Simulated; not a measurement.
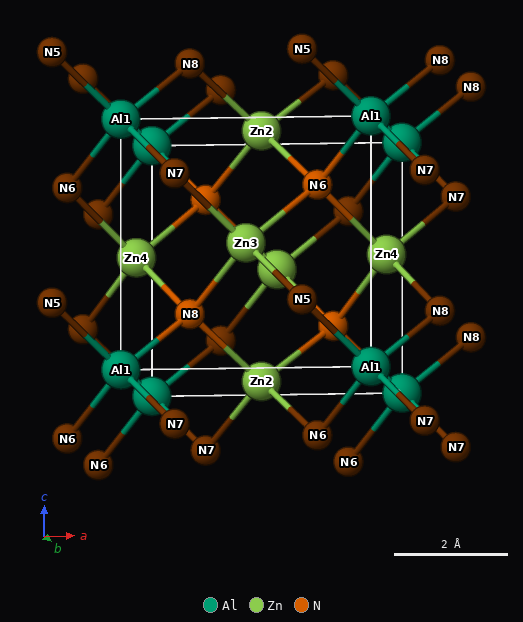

The input geometry (ball-and-stick view of the cell of the calculation, seen at an oblique angle; neighbours outside the cell are drawn fainter; atoms are numbered from 1 in the order of the input). An atom can appear more than once, as a periodic image.

Geometry relaxation, with input and output: AlZn₃N₄ (part 1 of 2)

The run: geometry relaxation of AlZn₃N₄ (P-43m, 8 atoms in the cell). Method and program: DFT PBEsol, scalar-relativistic, plane waves, PAW, no spin polarisation.

The structure was made by swapping elements on the sites of another compound; it need not be a known phase. It belongs to a series of runs on one base structure; here: Ga -> Zn on all its sites, cell and atoms relaxed. Figures and captions count atoms from 1; the log counts them from 0 in places.

## The input
```yaml
crystal:
  lattice:
    - [4.4676279143, 0.0, 0.0]
    - [0.0, 4.4676279143, 0.0]
    - [0.0, 0.0, 4.4676279143]
  atoms:
    - { symbol: Al, position: [0.0, 0.0, 0.0] }
    - { symbol: Zn, position: [0.5, 0.5, 0.0] }
    - { symbol: Zn, position: [0.5, 0.0, 0.5] }
    - { symbol: Zn, position: [0.0, 0.5, 0.5] }
    - { symbol: "N", position: [0.755030922, 0.755030922, 0.244969078] }
    - { symbol: "N", position: [0.755030922, 0.244969078, 0.755030922] }
    - { symbol: "N", position: [0.244969078, 0.755030922, 0.755030922] }
    - { symbol: "N", position: [0.244969078, 0.244969078, 0.244969078] }
basis:
  ecutwfc: 420
kpoints:
  mp_grid: { grid: [8, 8, 8] }
hamiltonian:
  xc: pbesol
scf:
  occupations: { method: gaussian, width: 0.1 }
output:
  forces: true
  stress: true
  eigenvalues: true
relax:
  adjacent_minimum: "off"
  f_tol: 0.01
  max_steps: 60
  cell: { stress_tol: 0.1 }
```

Launch command:
```bash
dft run input.yaml --threads 2 --pin off --max-ram 5120MiB --backend cpu --events-out ev --progress --plain --runs-dir out
```

## What the program printed
```
Engine: dft, x86_64-unknown-linux-gnu
Pseudopotentials: kind: paw
Pseudopotential: Al, paw, valence charge 3, recommended cutoff 420 eV (normal), Al.paw
Pseudopotential: Zn, paw, valence charge 12, recommended cutoff 420 eV (normal), Zn.paw
Pseudopotential: N, paw, valence charge 5, recommended cutoff 420 eV (normal), N.paw
Functional definition: PBEsol
  exchange = pbesol_x
  correlation = pbesol_c
Crystal: 8 atoms, lattice volume = 89.173 Å³
Basis set: ecut = 420 eV, 1743 PW (Γ), exchange–correlation on 60×60×60 points (8 copies of the dense FFT grid, shifted against one another)
Bands: 38, of which v1, the nominal top of the filled ones, is band 30 counted from 1 (29 counted from 0)
Symmetry: 24 space group operations
Space group: P-43m (ITA 215), of the structure as read, at distance tolerance 4.5e-5 Å
k-points: 35 of 512 (time reversal used)
Non-local potential: Al, projectors of the file, l = 0: 2, l = 1: 2, l = 2: 1
Non-local potential: Zn, projectors of the file, l = 0: 2, l = 1: 2, l = 2: 3, l = 3: 1
Non-local potential: N, projectors of the file, l = 0: 2, l = 1: 2, l = 2: 1
PAW form: soft (Blöchl's): semilocal exchange-correlation on the pseudo side does not see the compensation charge
PAW frozen core: Al, regenerated for the run's functional, and the local potential with it (the file was generated under x = pbe(κ = 0.804, μ = 0.2195149727645171), c = pbe(β = 0.06672455060314922))
PAW frozen core: Zn, regenerated for the run's functional, and the local potential with it (the file was generated under x = pbe(κ = 0.804, μ = 0.2195149727645171), c = pbe(β = 0.06672455060314922))
PAW frozen core: N, regenerated for the run's functional, and the local potential with it (the file was generated under x = pbe(κ = 0.804, μ = 0.2195149727645171), c = pbe(β = 0.06672455060314922))
PAW one-centre angular grid: Al, 110 points (default); XC on 64 Gauss nodes
PAW one-centre angular grid: Zn, 590 points (default); XC on 64 Gauss nodes
PAW one-centre angular grid: N, 110 points (default); XC on 64 Gauss nodes
Initial density: superposition of atomic densities (neutral atoms: chi_scale 0, normalization atom), corrected by the library's trained network
Initial wavefunctions: pseudopotential atomic-orbital guess
Functional: x = pbesol(κ = 0.804, μ = 0.12345679012345678), c = pbesol(β = 0.046)
SCF iter   1: F=—  HF=-11880.670132 eV  |F-HF|=—  |Δ(HF+E_count)|=         —  Δρ=1.25e-2  dr2=1.18e-1  ethr=1.77e-3  ⟨swp⟩=5.9  Hψ=5761  notcnv=0  defer=43
preconditioner: auto → Kerker (q_TF=auto, 2.547 Å⁻¹)  [metal: Δε(μ)=0.010 eV  Ē_g=12.184 eV  σ=0.100 eV  W_gap=0.06  n_scr=26 (ndim 8)  ℏωp=30.2 eV  f_vac=0.000  D(μ)=4.42/eV (n_scr^D=32)]
SCF iter   2: F=—  HF=-11880.638944 eV  |F-HF|=—  |Δ(HF+E_count)|=   3.12e-2  Δρ=4.96e-3  dr2=2.38e-2  ethr=2.00e-4  ⟨swp⟩=2.9  Hψ=2664  notcnv=0  defer=78
SCF iter   3: F=—  HF=-11880.633027 eV  |F-HF|=—  |Δ(HF+E_count)|=   5.92e-3  Δρ=1.76e-3  dr2=2.32e-3  ethr=4.04e-5  ⟨swp⟩=2.7  Hψ=2226  notcnv=0  defer=78
SCF iter   4: F=—  HF=-11880.632447 eV  |F-HF|=—  |Δ(HF+E_count)|=   5.80e-4  Δρ=7.02e-4  dr2=4.84e-4  ethr=3.94e-6  ⟨swp⟩=2.1  Hψ=2049  notcnv=0  defer=78
SCF iter   5: F=—  HF=-11880.632485 eV  |F-HF|=—  |Δ(HF+E_count)|=   3.85e-5  Δρ=1.58e-4  dr2=2.75e-5  ethr=8.20e-7  ⟨swp⟩=2.9  Hψ=2388  notcnv=0  defer=78
SCF iter   6: F=—  HF=-11880.632555 eV  |F-HF|=—  |Δ(HF+E_count)|=   6.97e-5  Δρ=2.69e-5  dr2=7.78e-7  ethr=4.66e-8  ⟨swp⟩=2.3  Hψ=2293  notcnv=0  defer=80
SCF iter   7: F=—  HF=-11880.632555 eV  |F-HF|=—  |Δ(HF+E_count)|=   7.51e-8  Δρ=1.01e-5  dr2=1.19e-7  ethr=1.69e-10  ⟨swp⟩=9.7  Hψ=6168  notcnv=0
SCF iter   8: F=-11880.632555 eV  HF=-11880.632555 eV  |F-HF|=2.10e-9  |Δ(HF+E_count)|=   2.19e-8  Δρ=2.13e-6  dr2=8.24e-9  ethr=1.69e-10  ⟨swp⟩=4.0  Hψ=4014  notcnv=0
SCF 1 converged in 8 iterations: F = -11880.632555 eV  dr2 = 8.24e-9
  greatest PAW one-centre occupation: 0.987 electrons in one spin orbital (limit 2), on the Zn atom at site 1 (counted from 0), in its partial waves of l = 2
relax step   1: F+E_penalty+E_count = -11880.63255522 eV  Δ(F+E_penalty+E_count) = +0.000e0 eV  max|allowed force component| = 3.489e-1 eV/Å  Δτ_max = 0.0000 Å  P = +1.785 GPa  Ω = 89.173 Å³  (8 SCF iters, dr2 threshold 1.00e-7 eV, accepted)
Crystal: 8 atoms, lattice volume = 89.706 Å³
Initial density: handed on by an earlier stage of this run
Initial wavefunctions: those handed on with the density
iter 1 solved again at ethr=5.05e-6 eV; its pass at ethr=3.10e-3 eV (dr2=2.98e-3 eV) is discarded
SCF iter   1: F=—  HF=-11880.660860 eV  |F-HF|=—  |Δ(HF+E_count)|=         —  Δρ=2.24e-3  dr2=3.07e-3  ethr=5.05e-6  ⟨swp⟩=2.7  Hψ=5765  notcnv=0
preconditioner: auto → Kerker (q_TF=auto, 2.544 Å⁻¹)  [metal: Δε(μ)=0.013 eV  Ē_g=12.172 eV  σ=0.100 eV  W_gap=0.07  n_scr=26 (ndim 8)  ℏωp=30.1 eV  f_vac=0.000  D(μ)=4.45/eV (n_scr^D=32)]
SCF iter   2: F=—  HF=-11880.660291 eV  |F-HF|=—  |Δ(HF+E_count)|=   5.69e-4  Δρ=1.04e-3  dr2=8.64e-4  ethr=5.05e-6  ⟨swp⟩=1.9  Hψ=1967  notcnv=0
SCF iter   3: F=—  HF=-11880.660067 eV  |F-HF|=—  |Δ(HF+E_count)|=   2.24e-4  Δρ=3.44e-4  dr2=1.18e-4  ethr=1.47e-6  ⟨swp⟩=3.0  Hψ=2433  notcnv=0
SCF iter   4: F=—  HF=-11880.660092 eV  |F-HF|=—  |Δ(HF+E_count)|=   2.53e-5  Δρ=1.37e-4  dr2=3.53e-5  ethr=2.00e-7  ⟨swp⟩=2.1  Hψ=2043  notcnv=0
SCF iter   5: F=—  HF=-11880.660082 eV  |F-HF|=—  |Δ(HF+E_count)|=   1.02e-5  Δρ=4.08e-5  dr2=4.27e-6  ethr=5.99e-8  ⟨swp⟩=2.3  Hψ=1864  notcnv=0
SCF iter   6: F=-11880.660080 eV  HF=-11880.660080 eV  |F-HF|=7.58e-8  |Δ(HF+E_count)|=   1.30e-6  Δρ=1.07e-5  dr2=1.86e-7  ethr=1.36e-9  ⟨swp⟩=4.3  Hψ=5826  notcnv=0
SCF 2 converged in 6 iterations: F = -11880.660080 eV  dr2 = 1.86e-7
  greatest PAW one-centre occupation: 0.987 electrons in one spin orbital (limit 2), on the Zn atom at site 3 (counted from 0), in its partial waves of l = 2
relax step   2: F+E_penalty+E_count = -11880.66008035 eV  Δ(F+E_penalty+E_count) = -2.753e-2 eV  max|allowed force component| = 2.077e-1 eV/Å  Δτ_max = 0.0129 Å  P = +0.886 GPa  Ω = 89.706 Å³  energy of the carried Pulay correction = -1.774e-3 eV  (6 SCF iters, dr2 threshold 8.00e-7 eV, accepted)
Crystal: 8 atoms, lattice volume = 90.204 Å³
Basis set: ecut = 420 eV, 1791 PW (Γ), exchange–correlation on 60×60×60 points (8 copies of the dense FFT grid, shifted against one another)
iter 1 solved again at ethr=8.80e-6 eV; its pass at ethr=3.10e-3 eV (dr2=5.19e-3 eV) is discarded
SCF iter   1: F=—  HF=-11880.674706 eV  |F-HF|=—  |Δ(HF+E_count)|=         —  Δρ=3.01e-3  dr2=5.34e-3  ethr=8.80e-6  ⟨swp⟩=2.3  Hψ=5486  notcnv=0
preconditioner: auto → Kerker (q_TF=auto, 2.542 Å⁻¹)  [metal: Δε(μ)=0.018 eV  Ē_g=12.103 eV  σ=0.100 eV  W_gap=0.10  n_scr=26 (ndim 8)  ℏωp=30.0 eV  f_vac=0.000  D(μ)=4.40/eV (n_scr^D=32)]
SCF iter   2: F=—  HF=-11880.673708 eV  |F-HF|=—  |Δ(HF+E_count)|=   9.98e-4  Δρ=1.50e-3  dr2=1.88e-3  ethr=8.80e-6  ⟨swp⟩=1.0  Hψ=1330  notcnv=0
SCF iter   3: F=—  HF=-11880.673210 eV  |F-HF|=—  |Δ(HF+E_count)|=   4.97e-4  Δρ=4.41e-4  dr2=2.16e-4  ethr=3.19e-6  ⟨swp⟩=2.9  Hψ=2369  notcnv=0
SCF iter   4: F=—  HF=-11880.673157 eV  |F-HF|=—  |Δ(HF+E_count)|=   5.34e-5  Δρ=2.15e-4  dr2=7.69e-5  ethr=3.66e-7  ⟨swp⟩=2.0  Hψ=2134  notcnv=0
SCF iter   5: F=—  HF=-11880.673134 eV  |F-HF|=—  |Δ(HF+E_count)|=   2.27e-5  Δρ=6.27e-5  dr2=1.04e-5  ethr=1.30e-7  ⟨swp⟩=2.3  Hψ=1810  notcnv=0
SCF iter   6: F=-11880.673131 eV  HF=-11880.673131 eV  |F-HF|=1.38e-7  |Δ(HF+E_count)|=   3.04e-6  Δρ=1.51e-5  dr2=4.04e-7  ethr=1.36e-9  ⟨swp⟩=5.1  Hψ=6277  notcnv=0
SCF 3 converged in 6 iterations: F = -11880.673131 eV  dr2 = 4.04e-7
  greatest PAW one-centre occupation: 0.987 electrons in one spin orbital (limit 2), on the Zn atom at site 2 (counted from 0), in its partial waves of l = 2
relax step   3: F+E_penalty+E_count = -11880.67313098 eV  Δ(F+E_penalty+E_count) = -1.305e-2 eV  max|allowed force component| = 1.522e-2 eV/Å  Δτ_max = 0.0192 Å  P = +0.236 GPa  Ω = 90.204 Å³  energy of the carried Pulay correction = -3.420e-3 eV  (6 SCF iters, dr2 threshold 8.00e-7 eV, accepted)
Crystal: 8 atoms, lattice volume = 90.333 Å³
iter 1 solved again at ethr=1.57e-7 eV; its pass at ethr=3.10e-3 eV (dr2=9.24e-5 eV) is discarded
SCF iter   1: F=—  HF=-11880.672838 eV  |F-HF|=—  |Δ(HF+E_count)|=         —  Δρ=3.16e-4  dr2=9.62e-5  ethr=1.57e-7  ⟨swp⟩=2.8  Hψ=5692  notcnv=0
preconditioner: auto → Kerker (q_TF=auto, 2.541 Å⁻¹)  [metal: Δε(μ)=0.017 eV  Ē_g=12.089 eV  σ=0.100 eV  W_gap=0.10  n_scr=26 (ndim 8)  ℏωp=30.0 eV  f_vac=0.000  D(μ)=4.43/eV (n_scr^D=32)]
SCF iter   2: F=—  HF=-11880.672858 eV  |F-HF|=—  |Δ(HF+E_count)|=   1.95e-5  Δρ=1.50e-4  dr2=2.71e-5  ethr=1.57e-7  ⟨swp⟩=1.0  Hψ=1330  notcnv=0
SCF iter   3: F=—  HF=-11880.672850 eV  |F-HF|=—  |Δ(HF+E_count)|=   7.59e-6  Δρ=5.12e-5  dr2=2.89e-6  ethr=4.59e-8  ⟨swp⟩=3.0  Hψ=2377  notcnv=0
SCF iter   4: F=—  HF=-11880.672849 eV  |F-HF|=—  |Δ(HF+E_count)|=   7.48e-7  Δρ=2.07e-5  dr2=5.44e-7  ethr=4.89e-9  ⟨swp⟩=2.0  Hψ=2114  notcnv=0
iter 5 did not close the SCF: its close was put off for the readings that it lacked (scf_convergence_deferred on its scf_iter line)
SCF iter   5: F=-11880.672849 eV  HF=-11880.672849 eV  |F-HF|=3.55e-8  |Δ(HF+E_count)|=   1.41e-7  Δρ=6.47e-6  dr2=6.71e-8  ethr=9.22e-10  ⟨swp⟩=2.0  Hψ=2175  notcnv=0
SCF iter   6: F=-11880.672849 eV  HF=-11880.672849 eV  |F-HF|=3.98e-10  |Δ(HF+E_count)|=   1.79e-8  Δρ=1.42e-6  dr2=2.07e-9  ethr=1.14e-10  ⟨swp⟩=2.3  Hψ=4190  notcnv=0
SCF 4 converged in 6 iterations: F = -11880.672849 eV  dr2 = 2.07e-9
relax step   4: F+E_penalty+E_count = -11880.67284902 eV  Δ(F+E_penalty+E_count) = +2.820e-4 eV  max|allowed force component| = 1.030e-3 eV/Å  Δτ_max = 0.0010 Å  P = -0.019 GPa  Ω = 90.333 Å³  energy of the carried Pulay correction = -3.847e-3 eV  (6 SCF iters, dr2 threshold 1.40e-7 eV, accepted)
Initial wavefunctions: pseudopotential atomic-orbital guess (no wavefunctions were taken with the density)
iter 1 solved again at ethr=7.12e-8 eV; its pass at ethr=3.10e-3 eV (dr2=4.20e-5 eV) is discarded
SCF iter   1: F=—  HF=-11880.676376 eV  |F-HF|=—  |Δ(HF+E_count)|=         —  Δρ=2.29e-4  dr2=1.59e-6  ethr=7.12e-8  ⟨swp⟩=3.0  Hψ=9132  notcnv=0
preconditioner: auto → Kerker (q_TF=auto, 2.541 Å⁻¹)  [metal: Δε(μ)=0.018 eV  Ē_g=12.088 eV  σ=0.100 eV  W_gap=0.10  n_scr=26 (ndim 8)  ℏωp=30.0 eV  f_vac=0.000  D(μ)=4.43/eV (n_scr^D=32)]
SCF iter   2: F=—  HF=-11880.676520 eV  |F-HF|=—  |Δ(HF+E_count)|=   1.44e-4  Δρ=1.17e-4  dr2=5.11e-7  ethr=2.69e-9  ⟨swp⟩=2.5  Hψ=2390  notcnv=0
SCF iter   3: F=—  HF=-11880.676554 eV  |F-HF|=—  |Δ(HF+E_count)|=   3.38e-5  Δρ=1.50e-5  dr2=1.64e-8  ethr=8.65e-10  ⟨swp⟩=2.8  Hψ=2460  notcnv=0
SCF iter   4: F=—  HF=-11880.676554 eV  |F-HF|=—  |Δ(HF+E_count)|=   4.37e-7  Δρ=2.58e-6  dr2=4.95e-9  ethr=2.79e-11  ⟨swp⟩=2.0  Hψ=2222  notcnv=0
iter 5 did not close the SCF: its close was put off for the readings that it lacked (scf_convergence_deferred on its scf_iter line)
SCF iter   5: F=-11880.676554 eV  HF=-11880.676554 eV  |F-HF|=1.09e-11  |Δ(HF+E_count)|=   1.16e-9  Δρ=5.72e-7  dr2=2.58e-10  ethr=8.40e-12  ⟨swp⟩=2.8  Hψ=2497  notcnv=0
SCF iter   6: F=-11880.676554 eV  HF=-11880.676554 eV  |F-HF|=6.37e-11  |Δ(HF+E_count)|=  1.80e-10  Δρ=2.10e-7  dr2=2.06e-11  ethr=1.00e-12  ⟨swp⟩=3.8  Hψ=5694  notcnv=0
SCF 5 converged in 6 iterations: F = -11880.676554 eV  dr2 = 2.06e-11
relax step   5: F+E_penalty+E_count = -11880.67655443 eV  Δ(F+E_penalty+E_count) = -3.705e-3 eV  max|allowed force component| = 9.372e-4 eV/Å  Δτ_max = 0.0000 Å  P = +0.043 GPa  Ω = 90.333 Å³  stress off target by 4.33e-2 GPa  SCF on the basis re-selected at this cell (its energy is not comparable with the rows above)  (6 SCF iters)
```

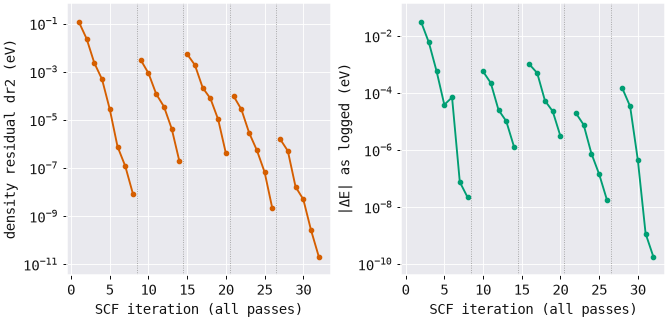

Convergence of the self-consistent field: density residual dr2 and size of the energy change against the SCF iteration. The dotted lines part the SCF passes of the relaxation: geometry steps, rejected trials and re-solves on a re-selected basis. The 5 passes take 6 to 8 iterations each, 32 in all.

The PBEsol cell relaxation behind this (8 atoms in its input) needed 15 s (wall time) on 2 threads of Intel Xeon 6975P-C (Granite Rapids), with a peak memory of 0.43 GiB. The host was shared, so the time is rough. The program was a development build.
